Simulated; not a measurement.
# The antisite P_Zn in ZnP2O6 (C2/c) at charge 0, part 2 of 2

How does the lattice of ZnP2O6 (C2/c) respond to P_Zn at charge 0, and which states lie at the filling edge? The model is a cell of 72 host atoms with 1 Zn taken out and 1 P put in.

Plane-wave PAW DFT, PBEsol and LDA; relaxation and single points of a defect supercell.

So far: Set-up; Relaxing the atoms, PBEsol.

## Step 3: Levels and charges at this geometry

Level of this step: plane-wave PAW DFT, PBEsol; single point of a neutral defect supercell on the structure relaxed with PBEsol.

Defect states can disperse in a cell of this size, so the energy is taken again at a 2×2×2 shifted mesh, on the relaxed structure. This run also reports how far each state near the gap is spread, and the spin density at the nuclei.

The sampling is now a 2×2×2 shifted mesh.

File q0_M1.point/input.yaml:

```yaml
crystal:
  checkpoint: "../q0_M1.relax.run"
  host: checkpoint
basis:
  ecutwfc: 420
  xc_grid: 2
hamiltonian:
  xc: pbesol
kpoints:
  mp_grid: { grid: [2, 2, 2], shift: [0.5, 0.5, 0.5] }
magnetization:
  spin_polarized: true
  initial_magnetization: 1
  spin_locking: { lock_magnetization: hard }
scf:
  occupations: { method: fermi_dirac, width: 0.01 }
  max_iter: 80
output:
  forces: true
  eigenvalues: true
  charged_corrections:
    epsilon: [2.92, 3.0, 2.95]
    static_epsilon: [[6.07, 0.0, -0.33], [0.0, 7.97, 0.0], [-0.33, 0.0, 7.91]]
    defect_position: [0.684134, 0.565866, 0.434134]
  eigenstates: { localisation: true }
  populations: true
  efg: {}
checkpoint:
  read: "../q0_M1.relax.run"
  write: "../q0_M1.point.run"
  compress: false
  write_wavefunctions: false
  write_every: 100000
```

Launch:

```console
$ dft run input.yaml --threads 4 --pin off --max-ram 7536MiB --backend cpu --events-out ev --progress --plain --runs-dir out
```

Numbers of over 12 decimals in the logs are rounded to 6 here.

Log:

```text
[...]
crystal.checkpoint: the structure is that of <dir>, a `relax` run, at its step 16: its result, under pbesol at a charge of 0 e; 72 atoms read, 0 with a starting moment; crystal.structure_sha256 for this input is
[...]
Crystal: 72 atoms, lattice volume = 823.122 Å³
Basis set: ecut = 420 eV, 16069 PW (Γ), exchange–correlation on 144×128×180 points (8 copies of the dense FFT grid, shifted against one another)
Bands: 301, of which v1, the nominal top of the filled ones, is band 229 counted from 1 (228 counted from 0)
Symmetry: 1 space group operations
[...]
k-points: 4 of 8 (time reversal used)
[...]
Stability of the state it starts from, as read at its close in the collinear treatment: not read negative (Ritz values of 1 − χ₀K, real part plus size of imaginary part, from 1.0 to 1.1, by its mixing steps under no symmetry); [...]
Starting moments: Σ|m| = 1 μB on 72 of 72 sites; this step starts from the density that it was given
[...]
iter 1 solved again at ethr=3.53e-7 eV; its pass at ethr=3.10e-3 eV (dr2=1.61e-3 eV) is discarded
[...]
SCF iter   6: F=-62490.515709 eV  HF=-62490.515709 eV  |F-HF|=2.45e-9  |Δ(HF+E_count)|=   1.49e-8  Δρ=5.93e-7 (↑5.93e-7 ↓5.88e-7)  dr2=1.10e-8  dr2_m=1.16e-10  M=1.000 μB ∫|m|=1.057 μB  ethr=2.12e-11  ⟨swp⟩=4.1  Hψ=6023  notcnv=0
SCF 1 converged in 6 iterations: F = -62490.515709 eV  dr2 = 1.10e-8
[...]
SCF converged after 6 iterations
[...]
Magnetization: 1.0000 μB (229.0000 up, 228.0000 down)
Absolute magnetization: 1.0601 μB (∫|ρ↑−ρ↓|, with the PAW one-centre terms)
[...]
Per-site moments (μB) at R_I (Å): [(0.000113893, 0.801426), (6.223127166402488e-6, 0.823052), (0.209586, 0.725371), [... 69 left out ...]
Free energy (F): -62490.515709 eV
[...]
Internal energy: -62490.515709 eV  (E = F + TS)
E sigma→0 (E₀):  -62490.515709 eV
Fermi energy:    7.809747 (↑ 8.376008, ↓ 6.805119) eV
[...]
--- Forces (eV/Å), atoms counted from 1 ---
  atom   1  Zn     0.00093906     0.00286469     0.00019906
  atom   2  Zn    -0.00131517    -0.00271076     0.00231219
  atom   3  P      0.00068297     0.00033782     0.00971675
  [... 3 atoms left out ...]
  atom   7  Zn     0.00107849     0.00277433     0.00017905
  [... 11 atoms left out ...]
  atom  19  P     -0.00951651    -0.00628434    -0.00919230
  [... 4 atoms left out ...]
  atom  24  P     -0.00101076    -0.00169142    -0.00270168
  [... 3 atoms left out ...]
  atom  28  O      0.01137926     0.00291685     0.00165178
  [... 2 atoms left out ...]
  atom  31  O     -0.00562812    -0.00164986    -0.00543889
  [... 11 atoms left out ...]
  atom  43  O      0.00762062     0.01209907     0.00740813
  [... 1 atom left out ...]
  atom  45  O      0.00777754     0.00053436     0.00756863
  [... 22 atoms left out ...]
  atom  68  O      0.00227859    -0.01294454    -0.01451910
  [... 2 atoms left out ...]
  atom  71  O      0.00438211    -0.00195915    -0.00125530
  [... 1 atom left out ...]
  max |Σ_I F_I| component: 1.36e-5 eV/Å
--- PAW observables at the nuclei: V_zz in 10²¹ V/m², potentials from the cell's mean, atoms counted from 1 ---
  [... 4 lines on atoms farther from the defect left out ...]
  atom   3  P  V_zz =   -18.574791   η = 0.4560   by run symmetry: allowed
            electrostatic potential = -1491.438777 V   contact ρ = 15985.386744 e/Å³   contact ρ_s (e/Å³): all electrons +0.044909, valence -0.053178
  [... 6 lines on atoms farther from the defect left out ...]
  atom   7  Zn V_zz =    +2.908089   η = 0.5425   by run symmetry: allowed
[...]
atom  19  P  V_zz =    -7.703043   η = 0.2436   by run symmetry: allowed
[...]
atom  24  P  V_zz =    -5.166824   η = 0.0626   by run symmetry: allowed
[...]
atom  28  O  V_zz =    +7.908653   η = 0.0751   by run symmetry: allowed
[...]
atom  31  O  V_zz =   +11.334370   η = 0.3929   by run symmetry: allowed
[...]
atom  43  O  V_zz =    +8.648216   η = 0.3776   by run symmetry: allowed
[...]
atom  45  O  V_zz =    +9.236626   η = 0.4209   by run symmetry: allowed
[...]
atom  68  O  V_zz =   +10.854859   η = 0.7509   by run symmetry: allowed
[...]
atom  71  O  V_zz =    +8.667117   η = 0.4023   by run symmetry: allowed
[...]
--- Band table (eV; the first three rows and the last of 8) ---
[...]
[... further k-points left out ...]
--- Löwdin populations: 72 sites ---
  site symbol       q [e]    m [muB]
     0     Zn     10.4782     0.0002
     1     Zn     10.4802     0.0000
     2      P      4.1364     0.8264
  [... 3 atoms left out ...]
     6     Zn     10.4761    -0.0001
  [... 11 atoms left out ...]
    18      P      2.8393     0.0019
  [... 4 atoms left out ...]
    23      P      2.8155     0.0048
  [... 3 atoms left out ...]
    27      O      6.7725     0.0192
  [... 2 atoms left out ...]
    30      O      6.6773     0.0200
  [... 11 atoms left out ...]
    42      O      6.8419     0.0182
  [... 1 atom left out ...]
    44      O      6.8525     0.0080
  [... 22 atoms left out ...]
    67      O      6.6886     0.0325
  [... 2 atoms left out ...]
    70      O      6.8435     0.0176
  [... 1 atom left out ...]
  spilling = 0.015545 (of n_electrons = 457.000000)
```

The job ended after 3.3 min (4 threads of Arm Neoverse V1, shared host; peak memory 5 GiB).

Under PBEsol at a 2×2×2 shifted mesh the largest force component on this structure is 0.02 eV/Å.

States next to the filling edge at the first k-point, on the run's own zero (eigenstates.tsv). The participation number counts the atoms that a state is spread over, of 72; bands count from 0.

```
spin  band  energy (eV)  occupation  participation  largest share on  share
down   222        4.223        1.00           35.7               O32   0.05
down   223        4.263        1.00           31.5               O48   0.07
down   224        4.298        1.00           22.9               O35   0.11
down   225        4.379        1.00           20.2               O28   0.14
down   226        4.416        1.00           19.1               O71   0.12
down   227        5.141        1.00            5.9               O28   0.30
down   228        8.472        0.00            2.4                P3   0.63
down   229        9.618        0.00           61.6                P3   0.04
down   230       10.140        0.00            4.8                P3   0.44
down   231       10.658        0.00           44.1                P3   0.08
down   232       10.811        0.00           28.4               P24   0.09
  up   223        4.256        1.00           31.1               O48   0.07
  up   224        4.294        1.00           23.7               O35   0.10
  up   225        4.370        1.00           20.6               O28   0.13
  up   226        4.406        1.00           19.4               O71   0.12
  up   227        4.879        1.00            6.6               O28   0.31
  up   228        7.156        1.00            2.5                P3   0.62
  up   229        9.585        0.00           47.3                P3   0.09
  up   230        9.931        0.00            5.2                P3   0.42
  up   231       10.523        0.00           13.9                P3   0.23
  up   232       10.784        0.00           24.8               P24   0.10
  up   233       10.879        0.00           30.2               P15   0.08
```

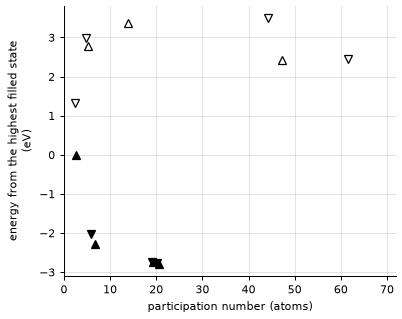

States next to the filling edge at the first k-point: energy against spread. Filled marks are occupied, open marks empty; triangles up and down are the spins.

Under PBEsol at the first k-point of a 2×2×2 shifted mesh, the highest filled state is spin up, spread over 3 of 72 atoms, and the lowest empty one, 1.32 eV above it, is spin down, spread over 2 of 72 atoms.

Valence electrons by atom (Löwdin), nearest atoms first, with the excess over far atoms of the same element, which can also hold differences between inequivalent host sites (the log counts sites from 0):

```
atom  distance from the centre (Å)  electrons  excess
  P3                          0.71      4.136   1.303
 O68                          2.06      6.689  -0.152
 O31                          2.10      6.677  -0.164
 O71                          2.11      6.843   0.003
 O43                          2.29      6.842   0.001
 O45                          2.31      6.853   0.012
 O28                          2.38      6.773  -0.068
 Zn7                          3.09     10.476  -0.002
```

The largest moments in the atoms' spheres: P3 0.21, O68 0.03, O31 0.02, O43 0.01, O28 0.01, O71 0.01 μB.

Isotropic hyperfine couplings from the contact spin densities (Fermi contact term with core polarisation, no dipolar part), the largest:

```
atom  isotope  distance from the centre (Å)  contact spin density (e/Å³)  A (MHz)
 P15      31P                          3.44                        0.371     99.5
 O43      17O                          2.29                        0.322    -29.0
 O71      17O                          2.11                        0.294    -26.4
 P11      31P                          3.42                       0.0511     13.7
  P3      31P                          0.71                       0.0449     12.1
 P19      31P                          3.13                       0.0436     11.7
 O45      17O                          2.31                        0.122    -11.0
 P12      31P                          3.45                      -0.0216     -5.8
 P24      31P                          3.29                      -0.0211     -5.7
 P13      31P                          3.34                       0.0166      4.5
```

## Step 4: Single point, LDA

LDA on the same structure is run to see how far the result rests on the functional, though not on the errors that semilocal functionals share; the sampling changes too, to one point at (¼, ¼, ¼), so differences hold both changes.

The sampling is now one point at (¼, ¼, ¼).

File q0_M1.lda/input.yaml:

```yaml
crystal:
  checkpoint: "../q0_M1.relax.run"
  host: checkpoint
basis:
  ecutwfc: 420
  xc_grid: 2
hamiltonian:
  xc: lda
kpoints:
  mp_grid: { grid: [1, 1, 1], shift: [0.25, 0.25, 0.25] }
magnetization:
  spin_polarized: true
  initial_magnetization: 1
  spin_locking: { lock_magnetization: hard }
scf:
  occupations: { method: fermi_dirac, width: 0.01 }
  max_iter: 80
output:
  forces: true
  eigenvalues: true
  charged_corrections:
    epsilon: [2.92, 3.0, 2.95]
    static_epsilon: [[6.07, 0.0, -0.33], [0.0, 7.97, 0.0], [-0.33, 0.0, 7.91]]
    defect_position: [0.684134, 0.565866, 0.434134]
checkpoint:
  write: "../q0_M1.lda.run"
  compress: false
  write_wavefunctions: false
  write_every: 100000
```

Log:

```text
[...]
Crystal: 72 atoms, lattice volume = 823.122 Å³
Basis set: ecut = 420 eV, 16069 PW (Γ), exchange–correlation on 144×128×180 points (8 copies of the dense FFT grid, shifted against one another)
Bands: 301, of which v1, the nominal top of the filled ones, is band 229 counted from 1 (228 counted from 0)
Symmetry: 1 space group operations
[...]
k-points: 1
[...]
Starting moments: Σ|m| = 1 μB on 1 of 72 sites
[...]
SCF iter   1: F=—  HF=-61784.355133 eV  |F-HF|=—  |Δ(HF+E_count)|=         —  Δρ=6.28e-2 (↑6.28e-2 ↓6.23e-2)  dr2=1.22e2  dr2_m=9.43e-2  M=1.000 μB ∫|m|=1.049 μB  β_m=0.30  ethr=3.10e-3  ⟨swp⟩=6.0  Hψ=2717  notcnv=0  defer=110
[...]
--- Forces (eV/Å), atoms counted from 1 ---
  atom   1  Zn    -0.00720780    -0.00874543    -0.00073178
  atom   2  Zn     0.00607151    -0.00954591     0.00353040
  atom   3  P     -0.09194888    -0.07557365    -0.01512587
  [... 3 atoms left out ...]
  atom   7  Zn     0.00671712     0.02011983    -0.00897975
  [... 11 atoms left out ...]
  atom  19  P      0.01497558     0.06151155     0.01671436
  [... 4 atoms left out ...]
  atom  24  P     -0.01816774     0.03867430    -0.04617149
  [... 3 atoms left out ...]
  atom  28  O      0.05563833     0.40451107     0.06264388
  [... 2 atoms left out ...]
  atom  31  O      0.02158418     0.30220427    -0.14212659
  [... 11 atoms left out ...]
  atom  43  O     -0.35697510    -0.00371235     0.05067544
  [... 1 atom left out ...]
  atom  45  O      0.36245690    -0.00653136    -0.05886054
  [... 22 atoms left out ...]
  atom  68  O     -0.32888625     0.03870642     0.00855991
  [... 2 atoms left out ...]
  atom  71  O      0.32395521    -0.13789356     0.13053691
  [... 1 atom left out ...]
  max |Σ_I F_I| component: 1.82e-5 eV/Å
--- Band table (eV) ---
[...]
[key lines of the parts left out:]
SCF converged after 13 iterations
Magnetization: 1.0000 μB (229.0000 up, 228.0000 down)
Free energy (F): -61742.242669 eV
Fermi energy:    7.555802 (↑ 8.174331, ↓ 6.465426) eV
```

Wall time 55 s (4 threads); peak memory 2.6 GiB; 3.6 min of CPU time.

Under LDA at one point at (¼, ¼, ¼) the largest force component on this structure is 0.40 eV/Å, so it isn't at rest in these settings. Filled and empty levels lie 1.00 eV apart, against 1.32 eV under PBEsol at the same k-points.

The largest moments in the atoms' spheres: P3 0.21, O68 0.03, O31 0.02, O28 0.02, O43 0.02, O71 0.01 μB.

## Step 5: What came out

```json
{
 "charge": "0",
 "total moment": "1.00 μB, locked in the input",
 "energy gained in the first finished relaxation of this state as set up": "4.23 eV, from the randomly displaced start",
 "largest displacement from the ideal sites (PBEsol)": "0.72 Å",
 "neighbours of P3 (PBEsol)": "O 1.76, O 1.78, O 2.36, O 2.71, O 2.72, O 2.79 Å",
 "move of P3 off its site": "0.72 Å",
 "highest filled state at the first k-point": "spin up, spread over 3 of 72 atoms",
 "lowest empty state at the first k-point": "1.32 eV above it, spin down, spread over 2 of 72 atoms",
 "largest contact hyperfine coupling": "100 MHz (31P, P15)"
}
```

What this shows: At charge 0 the cell relaxes by 4.23 eV from its start (a figure that depends in part on that start) in its first finished relaxation; after the last one (PBEsol) atoms stand up to 0.72 Å from the ideal sites; at the first k-point the highest filled state is spread over 3 of 72 atoms and the lowest empty one lies 1.32 eV above it. The energy fell by 4.229 eV from the randomly displaced start; against the sites as typed, P3 ends farthest off, by 0.72 Å, once the mean shift is taken out. P3 ends 0.71 Å from where it was put, so the defect's name tells the start alone. Limits: PBEsol makes the gap too small and tends to spread out bound carriers.

[Logs are printed without paths, hosts, clocks, repeated set-up lines and the standing remarks that a program may print on its own settings, such as how far it seeks lower states.]

[Hosts, paths, dates, database ids (printed as entryN), source tags and the programs' standing remarks are cut or masked in the printed files.]

[A defect's name tells the site on which it was built; relaxed atoms can leave that site.]

[For some hosts the program warned that the k-mesh of the response run may be too coarse for force constants and the static dielectric constant; such warnings are not shown here.]
